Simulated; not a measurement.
## How BaO absorbs and reflects light

Aim: the dielectric function of BaO, and the optical constants that follow from it. The cell comes from an older database entry, whose edges can differ from later determinations, mostly by under a per cent.

Method: DFT, PBE, plane-wave PAW, default files, scalar-relativistic, independent-particle optical response without local fields.

The database entry behind the starting cell differs from later determinations by our own check (about 0.7 % short), so it need not match the best structure at ambient conditions.

## 1. The structure

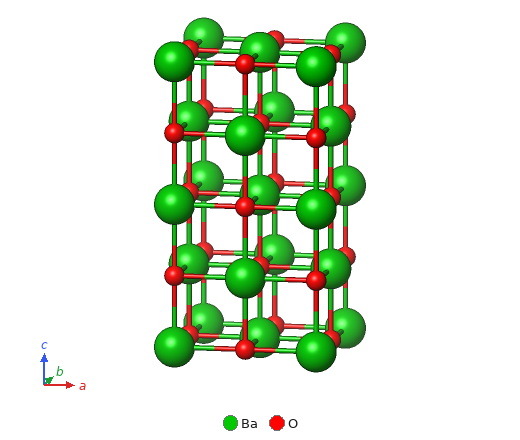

The cell as given, slightly off an axis (barium green, oxygen red). 1×1×2 cells are drawn. This picture shows the conventional cell, with its axes. Some periodic images of atoms are drawn too.

## 2. Ground state and bands

The self-consistent density comes first; it also tells whether there is a gap, which decides the occupations and the need for a Drude term.

This step: DFT, PBE, plane-wave PAW, default files, scalar-relativistic, ground state.

File input.yaml:

```yaml
crystal:
  lattice:
    - [0.0, 2.75, 2.75]
    - [2.75, 0.0, 2.75]
    - [2.75, 2.75, 0.0]
  atoms:
    - { symbol: Ba, position: [0.0, 0.0, 0.0] }
    - { symbol: O, position: [0.5, 0.5, 0.5] }
kpoints:
  mp_grid: { grid: [7, 7, 7] }
  band_path:
    path:
      - [[0.0, 0.0, 0.0], [0.5, 0.0, 0.5], [0.5, 0.25, 0.75], [0.375, 0.375, 0.75], [0.0, 0.0, 0.0], [0.5, 0.5, 0.5], [0.625, 0.25, 0.625], [0.5, 0.25, 0.75], [0.5, 0.5, 0.5], [0.375, 0.375, 0.75]]
      - [[0.625, 0.25, 0.625], [0.5, 0.0, 0.5]]
    npoints: 6
scf:
  occupations: { method: fermi_dirac, width: 0.05 }
  n_extra_bands: 6
hamiltonian:
  xc: pbe
  pseudopotentials: { kind: paw }
output:
  forces: true
  stress: true
  populations: true
  write_bands: true
  write_density: true
  write_potential: true
  elf: true
  volumetric_format: npy
```

Command:

```
$ dft run input.yaml --threads 4 --pin off --max-ram 8192MiB --backend cpu --events-out ev --progress --plain --runs-dir out
```

Numbers of over 12 decimals in the logs are rounded to 6 here.

The log of the run:

```text
scf.n_extra_bands = 6 over 8 filled bands (N_el = 16.0): the run solves 14 bands
Engine: dft, x86_64-unknown-linux-gnu
Pseudopotentials: kind: paw
Pseudopotential: Ba, paw, valence charge 10, recommended cutoff 420 eV (normal), Ba.paw
Pseudopotential: O, paw, valence charge 6, recommended cutoff 420 eV (normal), O.paw
Functional definition: PBE
  parameter kappa = 0.804
  parameter beta = 0.066725
  exchange = pbe_x(kappa = kappa, mu = beta*pi^2/3)
  correlation = pbe_c(beta = beta)
Crystal: 2 atoms, lattice volume = 41.594 Å³
Basis set: ecut = 420 eV, 869 PW (Γ), exchange–correlation on 54×54×54 points (8 copies of the dense FFT grid, shifted against one another)
Bands: 14, of which v1, the nominal top of the filled ones, is band 8 counted from 1 (7 counted from 0)
Symmetry: 48 space group operations
Space group: Fm-3m (ITA 225), of the structure as read, at distance tolerance 3.5e-5 Å
k-points: 20 of 343
Non-local potential: Ba, projectors of the file, l = 0: 3, l = 1: 2, l = 2: 2, l = 3: 2
Non-local potential: O, projectors of the file, l = 0: 2, l = 1: 2, l = 2: 1
PAW form: soft (Blöchl's): semilocal exchange-correlation on the pseudo side does not see the compensation charge
PAW one-centre angular grid: Ba, 194 points (default); XC on 64 Gauss nodes
PAW one-centre angular grid: O, 110 points (default); XC on 64 Gauss nodes
Initial density: superposition of atomic densities (neutral atoms: chi_scale 0, normalization atom), corrected by the library's trained network
Initial wavefunctions: pseudopotential atomic-orbital guess
Functional: x = pbe(κ = 0.804, μ = 0.219515), c = pbe(β = 0.066725)
SCF iter   1: F=—  HF=-6519.530501 eV  |F-HF|=—  |Δ(HF+E_count)|=         —  Δρ=6.02e-4  dr2=6.28e-5  ethr=1.77e-3  ⟨swp⟩=8.0  Hψ=2140  notcnv=0  defer=2
preconditioner: auto → none  [insulator: Δε(μ)=2.089 eV  Ē_g=14.311 eV  σ=0.050 eV  W_gap=1.00  n_scr=14 (ndim 8)  ℏωp=21.5 eV  f_vac=0.000  D(μ)=0.00/eV (n_scr^D=0)  ε∞_Penn≈3.3]
SCF iter   2: F=—  HF=-6519.530935 eV  |F-HF|=—  |Δ(HF+E_count)|=   4.34e-4  Δρ=1.03e-3  dr2=5.36e-4  ethr=3.93e-7  ⟨swp⟩=2.0  Hψ=609  notcnv=0  defer=9
SCF iter   3: F=—  HF=-6519.530912 eV  |F-HF|=—  |Δ(HF+E_count)|=   2.33e-5  Δρ=6.63e-4  dr2=2.33e-4  ethr=3.93e-7  ⟨swp⟩=2.0  Hψ=303  notcnv=0  defer=10
SCF iter   4: F=—  HF=-6519.530912 eV  |F-HF|=—  |Δ(HF+E_count)|=   1.36e-7  Δρ=1.23e-4  dr2=3.41e-6  ethr=3.93e-7  ⟨swp⟩=2.0  Hψ=348  notcnv=0  defer=10
SCF iter   5: F=—  HF=-6519.530937 eV  |F-HF|=—  |Δ(HF+E_count)|=   2.51e-5  Δρ=2.53e-4  dr2=3.30e-5  ethr=2.13e-8  ⟨swp⟩=3.0  Hψ=462  notcnv=0  defer=10
SCF iter   6: F=—  HF=-6519.530931 eV  |F-HF|=—  |Δ(HF+E_count)|=   5.90e-6  Δρ=9.92e-5  dr2=5.07e-6  ethr=2.13e-8  ⟨swp⟩=2.0  Hψ=372  notcnv=0  defer=10
SCF iter   7: F=—  HF=-6519.530930 eV  |F-HF|=—  |Δ(HF+E_count)|=   1.03e-6  Δρ=1.75e-5  dr2=1.55e-7  ethr=2.13e-8  ⟨swp⟩=2.0  Hψ=301  notcnv=0  defer=10
SCF iter   8: F=-6519.530930 eV  HF=-6519.530930 eV  |F-HF|=1.05e-8  |Δ(HF+E_count)|=   2.98e-8  Δρ=4.80e-6  dr2=1.16e-8  ethr=6.25e-10  ⟨swp⟩=11.6  Hψ=2123  notcnv=0
SCF 1 converged in 8 iterations: F = -6519.530930 eV  dr2 = 1.16e-8
  greatest PAW one-centre occupation: 0.955 electrons in one spin orbital (limit 2), on the Ba atom at site 0 (counted from 0), in its partial waves of l = 0
NSCF: frozen V_eff on 62 k-points
SCF converged after 8 iterations
Free energy (F): -6519.530930 eV
Harris-Foulkes:  -6519.530930 eV  (|F-HF|=1.05e-8)
Internal energy: -6519.530930 eV  (E = F + TS)
E sigma→0 (E₀):  -6519.530930 eV
Fermi energy:    9.900286 eV
--- Per-component energies (eV) ---
  E_band       = -10.470683
  E_kinetic    = 345.765011
  E_local      = -552.962001  (includes V_loc(G=0)·N_el)
  E_nonlocal   = 105.124445
  E_hartree    = 197.718354
  E_xc         = -244.249258
  E_vxc        = -232.889677  (∫ρ·V_xc dr)
  E_paw        = -5383.494891  (= ΣΔE_a)
  E_vpaw       = -70.945308  (= ΣTr[D̂ρ^β])
  E_aug_tail   = 0.002401  (compensation charges beyond the density's cutoff)
  E_ewald      = -987.434990
  E_smearing   = -0.000000  (= −TS)
  E_closure    = 0.000000  (closes the sum)
  Σ components = -6519.530930   (vs F -6519.530930, Δ=0.00e0)
--- Forces (eV/Å), atoms counted from 1 ---
  atom   1  Ba    -0.00000000    -0.00000000     0.00000000
  atom   2  O      0.00000000    -0.00000000    -0.00000000
  max |Σ_I F_I| component: 2.54e-29 eV/Å
--- Stress (GPa, compression-positive) ---
        3.021084       0.000000       0.000000
       -0.000000       3.021084      -0.000000
        0.000000       0.000000       3.021084
  P = ⅓ Tr σ = 3.0211 GPa (30.211 kbar)
--- Band table (eV; the first three rows and the last of 20) ---
  k-point 0: bands = [... 4 lower, -1.4102, 8.3680, 8.3680, 8.3680, 12.5709, 13.6143, 13.6143, 13.6143, ... 2 higher]
  k-point 1: bands = [... 4 lower, -1.4343, 7.9794, 8.1344, 8.1344, 13.2473, 13.5074, 13.9612, 13.9612, ... 2 higher]
  k-point 2: bands = [... 4 lower, -1.4871, 7.3136, 7.6743, 7.6743, 13.3196, 14.8859, 14.8859, 15.2324, ... 2 higher]
  k-point 19: bands = [... 4 lower, -1.5325, 7.4678, 8.3750, 8.6632, 12.9951, 14.0689, 16.0347, 17.6748, ... 2 higher]
--- Löwdin populations: 2 sites ---
  site symbol       q [e]
     0     Ba      8.2969
     1      O      7.3407
  spilling = 0.022656 (of n_electrons = 16.000000)
```

Run time: 2.7 s. Hardware: 4 threads of Intel Xeon Platinum 8375C at 2.90GHz (Ice Lake), shared host; peak memory 0.56 GiB.

Numbers from this step:

```
free energy                  : -6519.5309 eV
Fermi energy                 : 9.900 eV
gap by band count            : 2.106 eV
electrons                    : 16
symmetry operations          : 48
pressure                     : 3.021 GPa
gap on the k-mesh            : 2.106 eV
volume                       : 41.59 Å³
gap on the path              : 1.968 eV
least direct gap on the path : 1.968 eV
```

There is a gap, 1.97 eV on the path, so no carriers' term is needed. The cell is left with a pressure of 3.0 GPa, as it stands unrelaxed at this level.

Electronic bands along the path, in eV, zero at the Fermi level; v1 is the highest filled band, c1 the lowest empty one:

```csv
point,v4,v3,v2,v1,c1,c2,c3,c4
Γ,-11.31,-1.53,-1.53,-1.53,2.67,3.71,3.71,3.71
X,-11.93,-1.27,-1.27,-1.02,0.95,5.09,7.47,8.03
W,-11.39,-2.46,-1.25,-1.25,3.50,3.50,5.96,8.36
K,-11.76,-2.02,-1.85,-1.18,2.35,5.40,6.12,7.19
Γ,-11.31,-1.53,-1.53,-1.53,2.67,3.71,3.71,3.71
L,-11.43,-3.08,-2.59,-2.59,3.96,6.25,6.25,6.41
U,-11.76,-2.02,-1.85,-1.18,2.35,5.40,6.12,7.19
W,-11.39,-2.46,-1.25,-1.25,3.50,3.50,5.96,8.36
L,-11.43,-3.08,-2.59,-2.59,3.96,6.25,6.25,6.41
K,-11.76,-2.02,-1.85,-1.18,2.35,5.40,6.12,7.19
jump to U,-11.76,-2.02,-1.85,-1.18,2.35,5.40,6.12,7.19
X,-11.93,-1.27,-1.27,-1.02,0.95,5.09,7.47,8.03
```

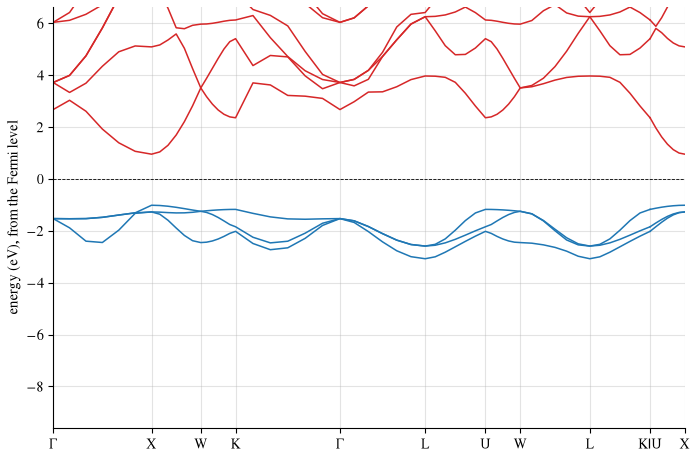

Electronic bands along the path; lines of filled and empty bands in two colours.

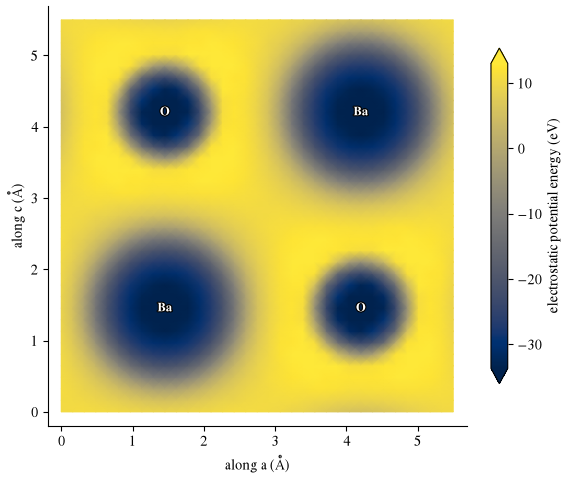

Electrostatic potential energy in the ac plane of the conventional cell at fractional y = 0.000, with atoms of Ba and O within 0.2 Å of it. With pseudopotentials it is smooth inside the atoms' cores, unlike the true potential. The map starts off the cell's origin, so that atoms lie inside it.

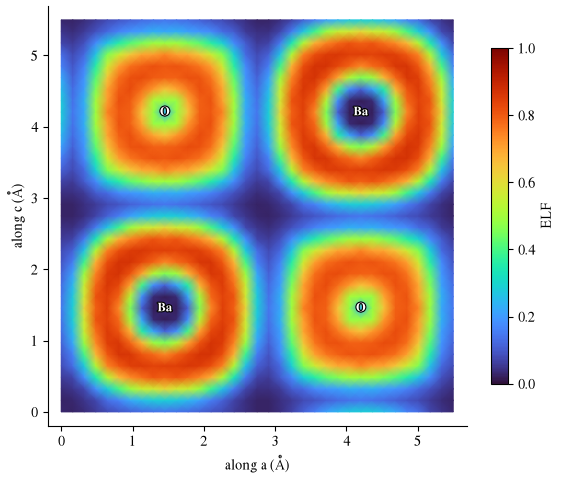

ELF in the ac plane of the conventional cell at fractional y = 0.000, with atoms of Ba and O within 0.2 Å of it. It is the smooth field of the valence electrons, not physical close to the nuclei. The map starts off the cell's origin, so that atoms lie inside it.

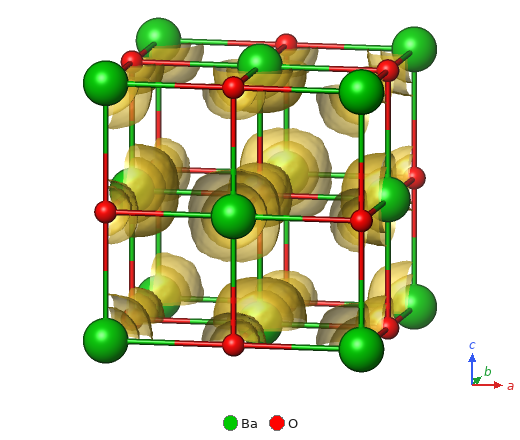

Surface of ELF = 0.8.

## 3. Spectrum

The spectrum is a sum over vertical transitions between filled and empty bands at the fixed density, so many empty bands are needed.

This step: DFT, PBE, plane-wave PAW, default files, scalar-relativistic, independent-particle optical response without local fields.

input.yaml, the sections that differ from step 2:

```yaml
kpoints:
  mp_grid: { grid: [7, 7, 7] }
scf:
  occupations: { method: fixed }
output:
  optics:
    e_range: [0, 20]
    de: 0.05
    sigma: 0.15
    nscf_kmesh: { grid: [8, 8, 8] }
    bands: { spectra_wanted_up_to: 20 }
# crystal, hamiltonian: as in step 2
```

The log of the run:

```text
[...]
Crystal: 2 atoms, lattice volume = 41.594 Å³
Basis set: ecut = 420 eV, 869 PW (Γ)
Bands: 12, of which v1, the nominal top of the filled ones, is band 8 counted from 1 (7 counted from 0)
Symmetry: 48 space group operations
[...]
k-points: 20 of 343
[...]
SCF iter   1: F=—  HF=-6519.530530 eV  |F-HF|=—  |Δ(HF+E_count)|=         —  Δρ=5.21e-4  dr2=3.23e-5  ethr=1.77e-3  ⟨swp⟩=4.9  Hψ=1414  notcnv=0  defer=33
[...]
SCF iter  10: F=-6519.530940 eV  HF=-6519.530940 eV  |F-HF|=9.09e-13  |Δ(HF+E_count)|=  5.55e-11  Δρ=2.49e-8  dr2=2.66e-13  ethr=1.00e-12  ⟨swp⟩=4.3  Hψ=1339  notcnv=0
SCF 1 converged in 10 iterations: F = -6519.530940 eV  dr2 = 2.66e-13
[...]
NSCF: frozen V_eff on 29 k-points
output.optics: what the bands over the 29 summed would add to eps1, eps2 and the energy-loss function is held between a lower and an upper bound (9 Lanczos steps). eps1, eps2 and their loss function (loss_summed_bands) are given on every row as the summed bands alone make them. Along an axis, on a row where the two bounds hold the loss function to about 1 % of the greater of itself and 0.5 % of |1/eps|, its cell (loss_completed) is given, with the completed eps1 and eps2 that it is formed of (a cell that is left empty reads nan in the table and null in the record). The two bounds hold it so along every axis on all 401 rows up to 20.000 eV. [rest of the remark cut]
SCF converged after 10 iterations
Free energy (F): -6519.530940 eV
[...]
Internal energy: -6519.530940 eV  (E = F + TS)
E sigma→0 (E₀):  -6519.530940 eV
Fermi energy:    8.827352 eV
[...]
--- Band table (eV; the first three rows and the last of 20) ---
  k-point 0: bands = [... 4 lower, -1.4102, 8.3681, 8.3681, 8.3681, 12.5709, 13.6143, 13.6143, 13.6143]
  k-point 1: bands = [... 4 lower, -1.4343, 7.9795, 8.1345, 8.1345, 13.2473, 13.5075, 13.9613, 13.9613]
  k-point 2: bands = [... 4 lower, -1.4871, 7.3137, 7.6744, 7.6744, 13.3196, 14.8859, 14.8859, 15.2325]
  k-point 19: bands = [... 4 lower, -1.5325, 7.4679, 8.3751, 8.6633, 12.9952, 14.0689, 16.0347, 17.6748]
```

Wall time 3.3 s (4 threads); peak memory 0.77 GiB.

Numbers from this step:

| Property | Result |
| --- | --- |
| electronic dielectric constant ε∞, mean over x, y and z (by symmetry where fewer were run) | 4.402 |
| absorption onset, first axis (α over 10⁴ cm⁻¹, or the direct gap if that lies higher) | 2.227 eV |
| main peak of Im epsilon, first axis | 7.794 eV |
| photocurrent from vertical transitions in a film 500 nm thick on a perfect mirror (two passes), AM1.5G, no front reflection, all carriers collected | 10.64 mA/cm² |
| least direct gap on the mesh | 1.968 eV |
| bands summed | 29 |
| spectra valid up to | 22.70 eV |
| program's estimate of the k-sum error in Im epsilon | 0.12 % |
| electrons in the f-sum | 12.57 |

The Im ε, any direction has structure finer than the step of the table below, so its rows give means over 1 eV, whole bins alone (the curve runs from 0 to 20 eV). Peaks (eV: height): 6.5: 5.53, 7.8: 7.37, 14.7: 3.44, 18.4: 3.39.

Im ε, any direction against photon energy; means over each step:

```csv
photon energy (eV),"Im ε, any direction"
1,0
2,0.140
3,0.811
4,1.01
5,1.87
6,3.46
7,5.01
8,5.88
9,3.88
10,2.31
11,1.81
12,0.550
13,0.858
14,2.78
15,2.93
16,2.41
17,2.52
18,2.97
19,2.40
```

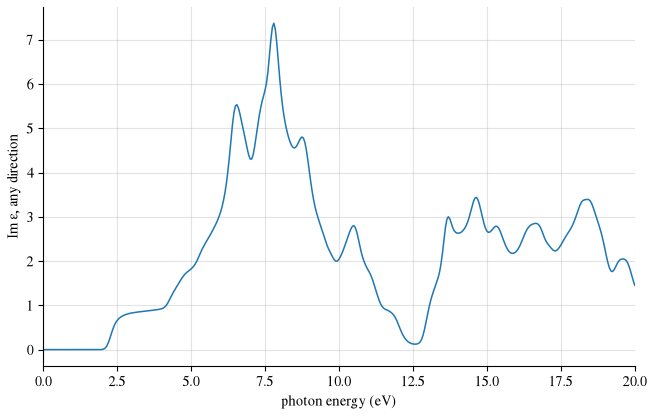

Im ε, any direction against photon energy.

Re ε, any direction against photon energy:

```csv
photon energy (eV),"Re ε, any direction"
0,4.40
1,4.49
2,4.93
3,4.97
4,5.22
5,5.63
6,6.11
7,4.08
8,0.643
9,-0.529
10,0.728
11,0.0155
12,0.750
13,3.12
14,2.24
15,1.12
16,1.30
17,0.603
18,1.03
19,-0.841
20,-0.459
```

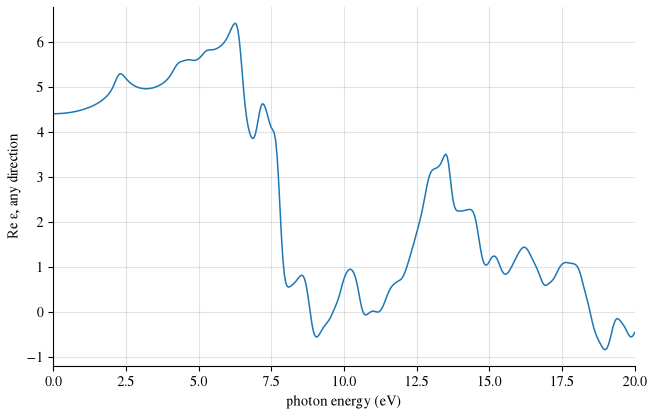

Re ε, any direction, plotted against photon energy.

The loss function −Im 1/ε at q → 0, any direction has structure finer than the step of the table below, so its rows give means over 2 eV, whole bins alone (the curve runs from 0 to 20 eV). Peaks (eV: height): 9.8: 0.477, 11.4: 0.930.

Loss function −Im 1/ε at q → 0, any direction against energy loss; means over each step:

```csv
energy loss (eV),"loss function −Im 1/ε at q → 0, any direction"
2,0.00990
4,0.0379
6,0.0777
8,0.162
10,0.396
12,0.451
14,0.195
16,0.331
18,0.334
```

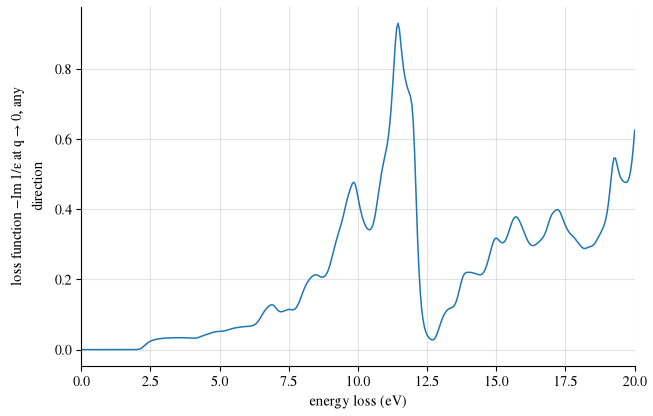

Loss function −Im 1/ε at q → 0, any direction against energy loss.

Values under 1 per cm are given as 1. The absorption coefficient, any direction by photon energy:

```csv
photon energy (eV),"absorption coefficient, any direction (1/cm)"
0,1
1,1
2,203
3,56307
4,81449
5,1.9e5
6,3.7e5
7,6.8e5
8,1.3e6
9,1.4e6
10,8.6e5
11,1.0e6
12,3.9e5
13,3.0e5
14,1.1e6
15,1.4e6
16,1.3e6
17,1.7e6
18,1.9e6
19,2.5e6
20,2.0e6
```

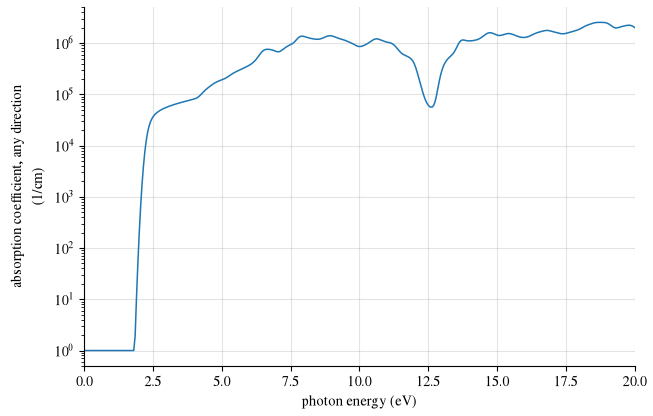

Absorption coefficient, any direction, plotted against photon energy.

Refractive index n and extinction k against photon energy:

```csv
photon energy (eV),n,k
0,2.10,0
1,2.12,0
2,2.22,1.0e-3
3,2.24,0.185
4,2.29,0.201
5,2.40,0.379
6,2.55,0.611
7,2.24,0.962
8,1.84,1.66
9,1.33,1.51
10,1.20,0.848
11,0.948,0.940
12,0.923,0.318
13,1.78,0.227
14,1.69,0.780
15,1.42,0.945
16,1.39,0.798
17,1.25,0.981
18,1.45,1.03
19,0.885,1.27
20,0.730,0.996
```

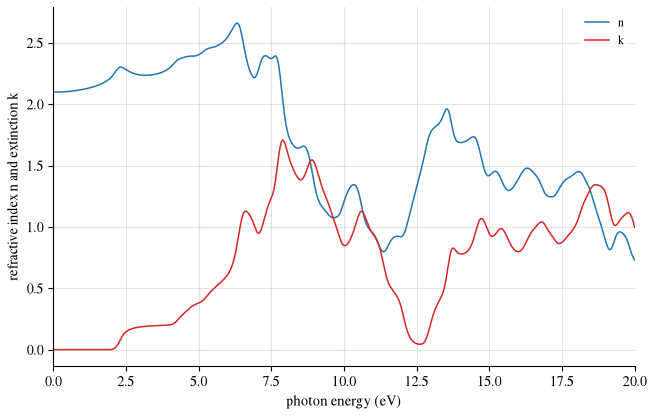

Refractive index n and extinction k, plotted against photon energy.

From ε follow the optical constants at some laser and lamp lines:

```csv
wavelength (nm),n,k,R (%),1/α
1550,2.11,0.000,12.8,over 1 mm
1064,2.13,0.000,13.0,over 1 mm
800,2.15,0.000,13.4,over 1 mm
633,2.21,0.000,14.2,128 µm
405,2.24,0.187,14.9,172 nm
365,2.24,0.193,14.9,150 nm
193,2.62,0.993,25.7,15 nm
```

Rows near the edge hang on the gap, which this functional as a rule makes too small, and phonon-assisted absorption is left out.

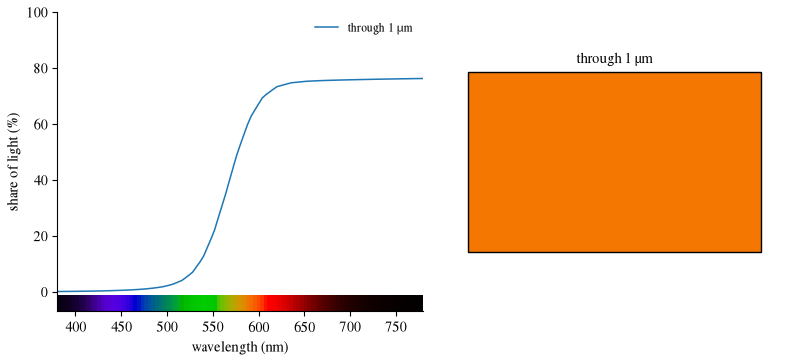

Light through 1 µm across the visible range, with the colour that it makes of daylight (sRGB).

Through 1 µm of it, D65 light comes out orange (x = 0.567, y = 0.421; 32 % transmitted). A larger true gap would move the edge to shorter wavelengths and change the colour.

The f-sum over the summed bands holds 12.6 of the cell's 16 electrons outside the frozen cores, 4 of which lie in bands more than 12 eV below the Fermi level, whose transitions come at higher energies. Up to 20 eV the strength has a mean oscillator energy of 10.0 eV, well above the main peak, so higher transitions carry much of it.

(Continued in part 2 of 2.)

[Logs are printed without paths, hosts, clocks, repeated set-up lines and the standing remarks that a program may print on its own settings, such as how far it seeks lower states.]

[Hosts, paths, dates, database ids (printed as entryN), source tags and the programs' standing remarks are cut or masked in the printed files.]
